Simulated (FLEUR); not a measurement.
System: AlIr, space group Pm-3m (No. 221).

The given structure:
```
CELL_PARAMETERS angstrom
2.99455 0.00000 0.00000
0.00000 2.99455 0.00000
0.00000 0.00000 2.99455
ATOMIC_POSITIONS crystal
Ir 0.50000 0.50000 0.50000
Al 0.00000 0.00000 0.00000
```

Computed with FLEUR MaX-R8.1 (later development tree): all-electron LAPW DFT, no spin polarisation; energies at scaled volumes of the given cell, shape and fractions fixed, counted from the fit's minimum, third-order Birch-Murnaghan fit. Level: LDA.

k mesh 9×9×9; occupations Fermi–Dirac; smearing width 0.05 eV; potentials all electron; program settings basis FLAPW, kmax 5.36 1/bohr.

What does the calculation give for the energy against volume? The volume takes the values 12.62, 12.89, 13.43, 13.96, 14.23 Å³/atom.

A third-order Birch–Murnaghan fit gives V0 = 13.07 Å³/atom, B0 = 258 GPa and B′ = 4.6. The energy is 13.56 meV/atom at volume 12.62 Å³/atom and 70.56 meV/atom at 14.23 Å³/atom; the lowest computed point is at volume 12.89 Å³/atom (2.17 meV/atom), and no other minimum shows.

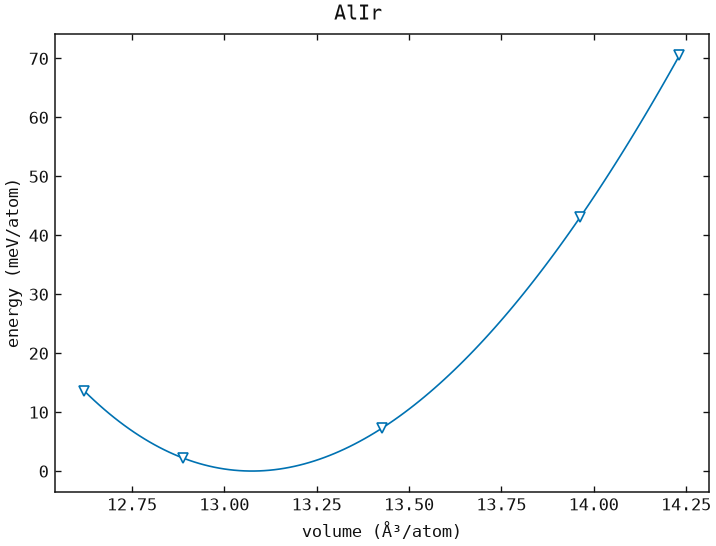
